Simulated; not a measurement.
# H: stiffness from strained cells

Aim: the elastic tensor from the stress of slightly strained cells, and the moduli that follow. Runs: cell and atoms relaxed (PAW); reference run (PAW); cell relaxed at 20 GPa (PAW); at 20 GPa (PAW).

Computed with an electronic-structure code (DFT LDA, frozen-core PAW, scalar-relativistic unless said, unless a step's input says otherwise).

1 further run of the same task is left out (set aside as unsound or not needed). Runs told in other sessions of the task aren't counted.

**1. The system as given**

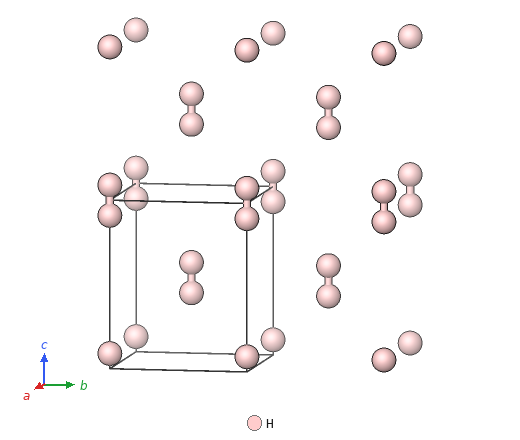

The starting structure, seen slightly off an axis (hydrogen pink). 1×2×2 cells are drawn. Atoms on the faces are drawn again on the opposite ones. The cell drawn here is the conventional one.

Coordinates:

```cif
data_structure
_symmetry_space_group_name_H-M 'P 1'
_symmetry_Int_Tables_number 1
_cell_length_a 3.1559
_cell_length_b 3.1559
_cell_length_c 3.1559
_cell_angle_alpha 115.178
_cell_angle_beta 115.178
_cell_angle_gamma 98.576
_cell_volume 23.56
loop_
_atom_site_label
_atom_site_type_symbol
_atom_site_fract_x
_atom_site_fract_y
_atom_site_fract_z
_atom_site_occupancy
H1 H 0.90986 0.90986 0.00000 1
H2 H 0.09014 0.09014 0.00000 1
```

Cartesian axes are those of the input's lattice vectors. The structure goes back to a database entry.

**2. Cell and atoms relaxed, PAW**

The input, input.yaml:

```yaml
crystal:
  lattice:
    - [-1.69153447, 1.69153447, 2.05847399]
    - [1.69153447, -1.69153447, 2.05847399]
    - [1.69153447, 1.69153447, -2.05847399]
  atoms:
    - { symbol: H, position: [0.90986229, 0.90986229, 0.0] }
    - { symbol: H, position: [0.09013771, 0.09013771, 0.0] }
kpoints:
  mp_grid: { grid: [18, 18, 18] }
scf:
  occupations: { method: fermi_dirac, width: 0.1 }
hamiltonian:
  xc: lda
  pseudopotentials: { kind: paw }
relax:
  f_tol: 0.002
  max_steps: 80
  cell: {}
output:
  forces: true
  stress: true
```

Launch:

```bash
$ dft run input.yaml --threads 1 --pin off --max-ram 2560MiB --backend cpu --events-out ev --progress --plain --runs-dir out
```

Standard output, cut to the lines that bear on the results:

```text
[...]
Pseudopotentials: kind: paw
Pseudopotential: H, paw, valence charge 1, recommended cutoff 420 eV (normal), H.paw
Functional definition: SPW92
[...]
Crystal: 2 atoms, lattice volume = 23.560 Å³
Basis set: ecut = 420 eV, 467 PW (Γ)
Bands: 5, of which v1, the nominal top of the filled ones, is band 1 counted from 1 (0 counted from 0)
Symmetry: 16 space group operations
Space group: I4/mmm (ITA 139), of the structure as read, at distance tolerance 2.9e-5 Å
k-points: 480 of 5832
[...]
SCF iter   1: F=—  HF=-31.028325 eV  |F-HF|=—  |Δ(HF+E_count)|=         —  Δρ=8.04e-3  dr2=1.17e-2  ethr=1.77e-3  ⟨swp⟩=3.4  Hψ=20709  notcnv=0
[...]
relax step   7: F+E_penalty+E_count = -31.07105588 eV  Δ(F+E_penalty+E_count) = -9.146e-4 eV  max|allowed force component| = 1.710e-2 eV/Å  Δτ_max = 0.0177 Å  P = +0.093 GPa  Ω = 15.839 Å³  energy of the carried Pulay correction = +9.950e-3 eV  (4 SCF iters, dr2 threshold 2.00e-7 eV, accepted)
[...]
relax step   8: F+E_penalty+E_count = -31.07076186 eV  Δ(F+E_penalty+E_count) = +2.940e-4 eV  max|allowed force component| = 6.694e-3 eV/Å  Δτ_max = 0.0020 Å  P = +0.006 GPa  Ω = 16.058 Å³  energy of the carried Pulay correction = +9.614e-3 eV  (4 SCF iters, dr2 threshold 5.72e-8 eV, accepted)
[...]
SCF iter   1: F=—  HF=-31.070836 eV  |F-HF|=—  |Δ(HF+E_count)|=         —  Δρ=1.88e-4  dr2=4.07e-6  ethr=2.03e-7  ⟨swp⟩=1.6  Hψ=23535  notcnv=0
```

**3. The output, continued: cell and atoms relaxed by PAW**

Output, continued:

```text
preconditioner: auto → none  [insulator: Δε(μ)=7.262 eV  Ē_g=18.351 eV  σ=0.100 eV  W_gap=1.00  n_scr=0 (ndim 8)  ℏωp=13.1 eV  f_vac=0.000  D(μ)=0.00/eV (n_scr^D=0)  ε∞_Penn≈1.5]
SCF iter   2: F=—  HF=-31.070835 eV  |F-HF|=—  |Δ(HF+E_count)|=   4.21e-7  Δρ=8.60e-5  dr2=7.29e-7  ethr=2.03e-7  ⟨swp⟩=1.0  Hψ=2400  notcnv=0
SCF iter   3: F=-31.070835 eV  HF=-31.070835 eV  |F-HF|=1.89e-9  |Δ(HF+E_count)|=   2.93e-8  Δρ=9.83e-6  dr2=4.43e-9  ethr=3.34e-10  ⟨swp⟩=2.4  Hψ=6720  notcnv=0
SCF 9 converged in 3 iterations: F = -31.070835 eV  dr2 = 4.43e-9
relax step   9: F+E_penalty+E_count = -31.07083540 eV  Δ(F+E_penalty+E_count) = -7.354e-5 eV  max|allowed force component| = 2.178e-3 eV/Å  Δτ_max = 0.0004 Å  P = +0.006 GPa  Ω = 16.013 Å³  energy of the carried Pulay correction = +9.684e-3 eV  (3 SCF iters, dr2 threshold 6.69e-9 eV, accepted)
Crystal: 2 atoms, lattice volume = 16.014 Å³
iter 1 solved again at ethr=6.71e-9 eV; its pass at ethr=3.10e-3 eV (dr2=1.34e-7 eV) is discarded
SCF iter   1: F=—  HF=-31.070834 eV  |F-HF|=—  |Δ(HF+E_count)|=         —  Δρ=4.81e-5  dr2=1.40e-7  ethr=6.71e-9  ⟨swp⟩=2.0  Hψ=23583  notcnv=0
preconditioner: auto → none  [insulator: Δε(μ)=7.263 eV  Ē_g=18.349 eV  σ=0.100 eV  W_gap=1.00  n_scr=0 (ndim 8)  ℏωp=13.1 eV  f_vac=0.000  D(μ)=0.00/eV (n_scr^D=0)  ε∞_Penn≈1.5]
SCF iter   2: F=—  HF=-31.070834 eV  |F-HF|=—  |Δ(HF+E_count)|=   4.90e-9  Δρ=2.27e-5  dr2=2.94e-8  ethr=6.71e-9  ⟨swp⟩=1.0  Hψ=2400  notcnv=0
SCF iter   3: F=-31.070834 eV  HF=-31.070834 eV  |F-HF|=4.16e-11  |Δ(HF+E_count)|=   5.50e-9  Δρ=1.14e-6  dr2=7.80e-11  ethr=1.48e-11  ⟨swp⟩=3.0  Hψ=6720  notcnv=0
SCF 10 converged in 3 iterations: F = -31.070834 eV  dr2 = 7.80e-11
relax step  10: F+E_penalty+E_count = -31.07083385 eV  Δ(F+E_penalty+E_count) = +1.553e-6 eV  max|allowed force component| = 6.263e-4 eV/Å  Δτ_max = 0.0002 Å  P = +0.002 GPa  Ω = 16.014 Å³  energy of the carried Pulay correction = +9.682e-3 eV  (3 SCF iters, dr2 threshold 2.96e-10 eV, accepted)
Initial wavefunctions: pseudopotential atomic-orbital guess (no wavefunctions were taken with the density)
iter 1 solved again at ethr=9.29e-7 eV; its pass at ethr=3.10e-3 eV (dr2=1.86e-5 eV) is discarded
SCF iter   1: F=—  HF=-31.067174 eV  |F-HF|=—  |Δ(HF+E_count)|=         —  Δρ=8.33e-4  dr2=9.63e-6  ethr=9.29e-7  ⟨swp⟩=2.0  Hψ=26795  notcnv=0
preconditioner: auto → none  [insulator: Δε(μ)=7.261 eV  Ē_g=18.349 eV  σ=0.100 eV  W_gap=1.00  n_scr=0 (ndim 8)  ℏωp=13.1 eV  f_vac=0.000  D(μ)=0.00/eV (n_scr^D=0)  ε∞_Penn≈1.5]
SCF iter   2: F=—  HF=-31.067191 eV  |F-HF|=—  |Δ(HF+E_count)|=   1.76e-5  Δρ=4.15e-4  dr2=2.28e-6  ethr=4.82e-7  ⟨swp⟩=1.0  Hψ=2400  notcnv=0
SCF iter   3: F=—  HF=-31.067197 eV  |F-HF|=—  |Δ(HF+E_count)|=   6.03e-6  Δρ=8.80e-6  dr2=1.25e-9  ethr=1.14e-7  ⟨swp⟩=1.0  Hψ=2400  notcnv=0
SCF iter   4: F=—  HF=-31.067197 eV  |F-HF|=—  |Δ(HF+E_count)|=  1.94e-10  Δρ=4.00e-7  dr2=6.17e-12  ethr=1.00e-12  ⟨swp⟩=5.0  Hψ=5269  notcnv=0
SCF iter   5: F=-31.067197 eV  HF=-31.067197 eV  |F-HF|=3.91e-14  |Δ(HF+E_count)|=  1.27e-12  Δρ=2.53e-8  dr2=2.33e-14  ethr=1.00e-12  ⟨swp⟩=3.0  Hψ=6702  notcnv=0
SCF 11 converged in 5 iterations: F = -31.067197 eV  dr2 = 2.33e-14
relax step  11: F+E_penalty+E_count = -31.06719717 eV  Δ(F+E_penalty+E_count) = +3.637e-3 eV  max|allowed force component| = 4.009e-3 eV/Å  Δτ_max = 0.0000 Å  P = -0.202 GPa  Ω = 16.014 Å³  stress off target by 2.25e-1 GPa  SCF on the basis re-selected at this cell (its energy is not comparable with the rows above)  (5 SCF iters)
basis re-selected at this cell: Δ(F+E_penalty+E_count) = +3.637e-3 eV, ΔP = -0.203 GPa vs the last step (what re-selecting the basis moved, of the pressure what is left beyond the Pulay correction that the steps carried, after the strain that the cell walked since its last selection, with what the two solves' SCF thresholds leave and, on support functions, any second-order correction that the steps lacked; it is no measure of the basis error at this ecutwfc). The dense FFT grid was sized anew with the basis: this SCF ran on 20×20×20 points, the steps before it on 24×24×24, so part of this shift can come from that change (see relax.cell in the input reference). This SCF's stress stands 2.25e-1 GPa from its target on what of the cell is left free (relax.cell.stress_tol is 5.00e-2 GPa) and its largest allowed force component is 4.01e-3 eV/Å (relax.f_tol is 2.00e-3 eV/Å): not within both, so this SCF does not close the relaxation
Crystal: 2 atoms, lattice volume = 15.391 Å³
Basis set: ecut = 420 eV, 315 PW (Γ)
iter 1 solved again at ethr=4.66e-5 eV; its pass at ethr=3.10e-3 eV (dr2=9.32e-4 eV) is discarded
SCF iter   1: F=—  HF=-31.068822 eV  |F-HF|=—  |Δ(HF+E_count)|=         —  Δρ=2.50e-3  dr2=9.32e-4  ethr=4.66e-5  ⟨swp⟩=1.0  Hψ=24068  notcnv=0
preconditioner: auto → none  [insulator: Δε(μ)=7.240 eV  Ē_g=18.649 eV  σ=0.100 eV  W_gap=1.00  n_scr=0 (ndim 8)  ℏωp=13.4 eV  f_vac=0.000  D(μ)=0.00/eV (n_scr^D=0)  ε∞_Penn≈1.5]
SCF iter   2: F=—  HF=-31.068601 eV  |F-HF|=—  |Δ(HF+E_count)|=   2.20e-4  Δρ=9.71e-4  dr2=1.42e-4  ethr=4.66e-5  ⟨swp⟩=1.0  Hψ=2400  notcnv=0
SCF iter   3: F=—  HF=-31.068582 eV  |F-HF|=—  |Δ(HF+E_count)|=   1.98e-5  Δρ=1.33e-4  dr2=7.67e-7  ethr=7.10e-6  ⟨swp⟩=1.9  Hψ=2814  notcnv=0
SCF iter   4: F=—  HF=-31.068582 eV  |F-HF|=—  |Δ(HF+E_count)|=   4.84e-7  Δρ=1.44e-5  dr2=1.67e-8  ethr=6.31e-9  ⟨swp⟩=3.4  Hψ=4513  notcnv=0
SCF iter   5: F=-31.068582 eV  HF=-31.068582 eV  |F-HF|=1.28e-11  |Δ(HF+E_count)|=   6.34e-9  Δρ=6.26e-7  dr2=3.09e-11  ethr=8.33e-10  ⟨swp⟩=1.6  Hψ=6241  notcnv=0
SCF 12 converged in 5 iterations: F = -31.068582 eV  dr2 = 3.09e-11
relax step  12: F+E_penalty+E_count = -31.06858204 eV  Δ(F+E_penalty+E_count) = -1.385e-3 eV  max|allowed force component| = 3.662e-3 eV/Å  Δτ_max = 0.0014 Å  P = +0.022 GPa  Ω = 15.391 Å³  energy of the carried Pulay correction = +9.845e-4 eV  (5 SCF iters, dr2 threshold 1.26e-7 eV, accepted)
Crystal: 2 atoms, lattice volume = 15.423 Å³
iter 1 solved again at ethr=4.62e-7 eV; its pass at ethr=3.10e-3 eV (dr2=9.25e-6 eV) is discarded
SCF iter   1: F=—  HF=-31.068538 eV  |F-HF|=—  |Δ(HF+E_count)|=         —  Δρ=4.08e-4  dr2=9.43e-6  ethr=4.62e-7  ⟨swp⟩=2.2  Hψ=23836  notcnv=0
preconditioner: auto → none  [insulator: Δε(μ)=7.174 eV  Ē_g=18.612 eV  σ=0.100 eV  W_gap=1.00  n_scr=0 (ndim 8)  ℏωp=13.4 eV  f_vac=0.000  D(μ)=0.00/eV (n_scr^D=0)  ε∞_Penn≈1.5]
SCF iter   2: F=—  HF=-31.068539 eV  |F-HF|=—  |Δ(HF+E_count)|=   1.47e-6  Δρ=2.02e-4  dr2=2.24e-6  ethr=4.62e-7  ⟨swp⟩=1.0  Hψ=2400  notcnv=0
SCF iter   3: F=—  HF=-31.068540 eV  |F-HF|=—  |Δ(HF+E_count)|=   6.14e-7  Δρ=4.06e-6  dr2=9.39e-10  ethr=1.12e-7  ⟨swp⟩=1.0  Hψ=2400  notcnv=0
SCF iter   4: F=—  HF=-31.068540 eV  |F-HF|=—  |Δ(HF+E_count)|=   2.32e-9  Δρ=2.35e-7  dr2=4.64e-12  ethr=4.19e-11  ⟨swp⟩=3.1  Hψ=4371  notcnv=0
SCF iter   5: F=-31.068540 eV  HF=-31.068540 eV  |F-HF|=7.82e-14  |Δ(HF+E_count)|=  6.38e-12  Δρ=2.43e-8  dr2=6.69e-14  ethr=1.00e-12  ⟨swp⟩=1.1  Hψ=5803  notcnv=0
SCF 13 converged in 5 iterations: F = -31.068540 eV  dr2 = 6.69e-14
relax step  13: F+E_penalty+E_count = -31.06853992 eV  Δ(F+E_penalty+E_count) = +4.212e-5 eV  max|allowed force component| = 3.063e-3 eV/Å  Δτ_max = 0.0020 Å  P = +0.010 GPa  Ω = 15.423 Å³  energy of the carried Pulay correction = +9.326e-4 eV  (5 SCF iters, dr2 threshold 8.38e-10 eV, accepted)
Crystal: 2 atoms, lattice volume = 15.429 Å³
iter 1 solved again at ethr=4.66e-8 eV; its pass at ethr=3.10e-3 eV (dr2=9.32e-7 eV) is discarded
SCF iter   1: F=—  HF=-31.068532 eV  |F-HF|=—  |Δ(HF+E_count)|=         —  Δρ=1.19e-4  dr2=9.64e-7  ethr=4.66e-8  ⟨swp⟩=2.0  Hψ=23623  notcnv=0
preconditioner: auto → none  [insulator: Δε(μ)=7.184 eV  Ē_g=18.609 eV  σ=0.100 eV  W_gap=1.00  n_scr=0 (ndim 8)  ℏωp=13.4 eV  f_vac=0.000  D(μ)=0.00/eV (n_scr^D=0)  ε∞_Penn≈1.5]
SCF iter   2: F=—  HF=-31.068532 eV  |F-HF|=—  |Δ(HF+E_count)|=   3.16e-9  Δρ=5.57e-5  dr2=1.95e-7  ethr=4.66e-8  ⟨swp⟩=1.0  Hψ=2400  notcnv=0
SCF iter   3: F=—  HF=-31.068532 eV  |F-HF|=—  |Δ(HF+E_count)|=   2.99e-8  Δρ=3.38e-6  dr2=6.38e-10  ethr=9.77e-9  ⟨swp⟩=1.0  Hψ=2400  notcnv=0
SCF iter   4: F=-31.068532 eV  HF=-31.068532 eV  |F-HF|=5.61e-13  |Δ(HF+E_count)|=  2.80e-10  Δρ=9.09e-8  dr2=7.17e-13  ethr=2.93e-11  ⟨swp⟩=3.1  Hψ=4346  notcnv=0
SCF 14 converged in 4 iterations: F = -31.068532 eV  dr2 = 7.17e-13
relax step  14: F+E_penalty+E_count = -31.06853196 eV  Δ(F+E_penalty+E_count) = +7.957e-6 eV  max|allowed force component| = 1.520e-5 eV/Å  Δτ_max = 0.0005 Å  P = -0.001 GPa  Ω = 15.429 Å³  energy of the carried Pulay correction = +9.235e-4 eV  (4 SCF iters, dr2 threshold 5.86e-10 eV, accepted)
iter 1 solved again at ethr=3.23e-7 eV; its pass at ethr=3.10e-3 eV (dr2=6.46e-6 eV) is discarded
SCF iter   1: F=—  HF=-31.067658 eV  |F-HF|=—  |Δ(HF+E_count)|=         —  Δρ=1.48e-4  dr2=3.26e-7  ethr=3.23e-7  ⟨swp⟩=2.3  Hψ=27276  notcnv=0
preconditioner: auto → none  [insulator: Δε(μ)=7.185 eV  Ē_g=18.609 eV  σ=0.100 eV  W_gap=1.00  n_scr=0 (ndim 8)  ℏωp=13.4 eV  f_vac=0.000  D(μ)=0.00/eV (n_scr^D=0)  ε∞_Penn≈1.5]
SCF iter   2: F=—  HF=-31.067659 eV  |F-HF|=—  |Δ(HF+E_count)|=   5.15e-7  Δρ=7.41e-5  dr2=7.72e-8  ethr=1.63e-8  ⟨swp⟩=1.0  Hψ=2400  notcnv=0
SCF iter   3: F=—  HF=-31.067659 eV  |F-HF|=—  |Δ(HF+E_count)|=   1.79e-7  Δρ=1.64e-6  dr2=5.10e-11  ethr=3.86e-9  ⟨swp⟩=1.0  Hψ=2400  notcnv=0
SCF iter   4: F=-31.067659 eV  HF=-31.067659 eV  |F-HF|=0.00e0  |Δ(HF+E_count)|=  8.01e-12  Δρ=8.15e-8  dr2=2.80e-13  ethr=1.00e-12  ⟨swp⟩=4.1  Hψ=4864  notcnv=0
SCF 15 converged in 4 iterations: F = -31.067659 eV  dr2 = 2.80e-13
relax step  15: F+E_penalty+E_count = -31.06765877 eV  Δ(F+E_penalty+E_count) = +8.732e-4 eV  max|allowed force component| = 6.375e-4 eV/Å  Δτ_max = 0.0000 Å  P = -0.029 GPa  Ω = 15.429 Å³  stress off target by 3.49e-2 GPa  SCF on the basis re-selected at this cell (its energy is not comparable with the rows above)  (4 SCF iters)
basis re-selected at this cell: Δ(F+E_penalty+E_count) = +8.732e-4 eV, ΔP = -0.027 GPa vs the last step (what re-selecting the basis moved, of the pressure what is left beyond the Pulay correction that the steps carried, after the strain that the cell walked since its last selection, with what the two solves' SCF thresholds leave and, on support functions, any second-order correction that the steps lacked; it is no measure of the basis error at this ecutwfc). This SCF's stress stands 3.49e-2 GPa from its target on what of the cell is left free (relax.cell.stress_tol is 5.00e-2 GPa) and its largest allowed force component is 6.38e-4 eV/Å (relax.f_tol is 2.00e-3 eV/Å): within both
SCF converged after 4 iterations
Free energy (F): -31.067659 eV
Harris-Foulkes:  -31.067659 eV  (|F-HF|=0.00e0)
Internal energy: -31.067659 eV  (E = F + TS)
E sigma→0 (E₀):  -31.067659 eV
Fermi energy:    -2.514295 eV
--- Per-component energies (eV) ---
  E_band       = -15.732163
  E_kinetic    = 25.875487
  E_local      = -35.776959  (includes V_loc(G=0)·N_el)
  E_nonlocal   = 3.146729
  E_hartree    = 7.141415
  E_xc         = -16.847637
  E_vxc        = -21.996745  (∫ρ·V_xc dr)
  E_paw        = -0.985910  (= ΣΔE_a)
  E_vpaw       = -1.261132  (= ΣTr[D̂ρ^β])
  E_aug_tail   = -0.002370  (compensation charges beyond the density's cutoff)
  E_ewald      = -13.618413
  E_smearing   = -0.000000  (= −TS)
  E_closure    = -0.000000  (closes the sum)
  Σ components = -31.067659   (vs F -31.067659, Δ=0.00e0)
--- Forces (eV/Å), atoms counted from 1 ---
  atom   1  H      0.00000000     0.00000000    -0.00063750
  atom   2  H      0.00000000     0.00000000     0.00063750
  max |Σ_I F_I| component: 1.30e-18 eV/Å
--- Stress (GPa, compression-positive) ---
       -0.034859       0.000000       0.000000
        0.000000      -0.034859       0.000000
        0.000000       0.000000      -0.015843
  P = ⅓ Tr σ = -0.0285 GPa (-0.285 kbar)
--- Relaxed structure (13 steps of the walk, 13 accepted, 2 SCFs on fresh bases) ---
  F+E_penalty+E_count = -31.06765877 eV   max|allowed force component| = 6.375e-4 eV/Å   (the final SCF, on the basis selected at the relaxed cell)
  cell:  # Å, volume = 15.4294 Å³
    - [-1.4131749294800264, 1.4131749294800264, 1.9315086451302008]
    - [1.4131749294800264, -1.4131749294800264, 1.9315086451302008]
    - [1.4131749294800264, 1.4131749294800264, -1.9315086451302008]
  atoms:
    - { symbol: H, position: [0.9002027968692825, 0.9002027968692825, 9.100424705675218e-33] }
    - { symbol: H, position: [0.09979720313071741, 0.09979720313071741, 4.530633636922102e-34] }
```

It took 33 s on 1 thread of Arm Neoverse V2, shared host; peak memory 0.35 GiB.

Relaxation path:

```tsv
step	energy from step 1 (eV/cell)	largest force component (eV/Å)	pressure (GPa)	volume (Å³)
1	0.0000	0.9612	0.93	23.56
2	-0.0176	0.1009	-0.51	22.70
3	-0.0238	0.0817	-0.81	21.57
4	-0.0383	0.0295	-0.52	18.63
5	-0.0462	0.0628	0.18	16.07
6	-0.0464	0.0443	0.13	16.08
7	-0.0473	0.0171	0.09	15.84
8	-0.0470	0.0067	0.01	16.06
9	-0.0471	0.0022	0.01	16.01
10	-0.0471	0.0006	0.00	16.01
11	-0.0434	0.0040	-0.20	16.01
12	-0.0448	0.0037	0.02	15.39
13	-0.0448	0.0031	0.01	15.42
14	-0.0448	0.0000	0.00	15.43
15	-0.0439	0.0006	-0.03	15.43
```

Step 1 is the start. Steps 11, 15 repeat the geometry before on a plane-wave basis chosen anew for that cell, so the energy can jump there without any move; the table keeps such jumps.

| input's cell | before | after | change |
| --- | --- | --- | --- |
| a (Å) | 3.156 | 2.779 | -11.9 % |
| b (Å) | 3.156 | 2.779 | -11.9 % |
| c (Å) | 3.156 | 2.779 | -11.9 % |
| α (°) | 115.18 | 118.88 | +3.70° |
| β (°) | 115.18 | 118.88 | +3.70° |
| γ (°) | 98.58 | 91.95 | -6.62° |
| volume (Å³/atom) | 11.78 | 7.71 | -34.5 % |

The largest move, 0.04 Å, apart from the change of the cell, is shared by several atoms, H1 among them.

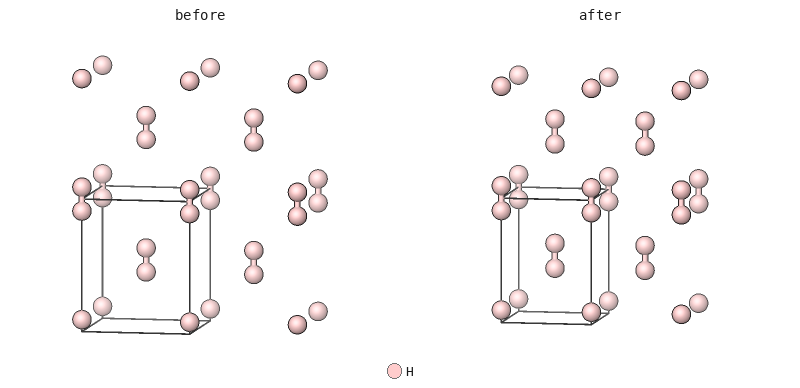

Before and after, at one scale.

[end of part 1 of 4]
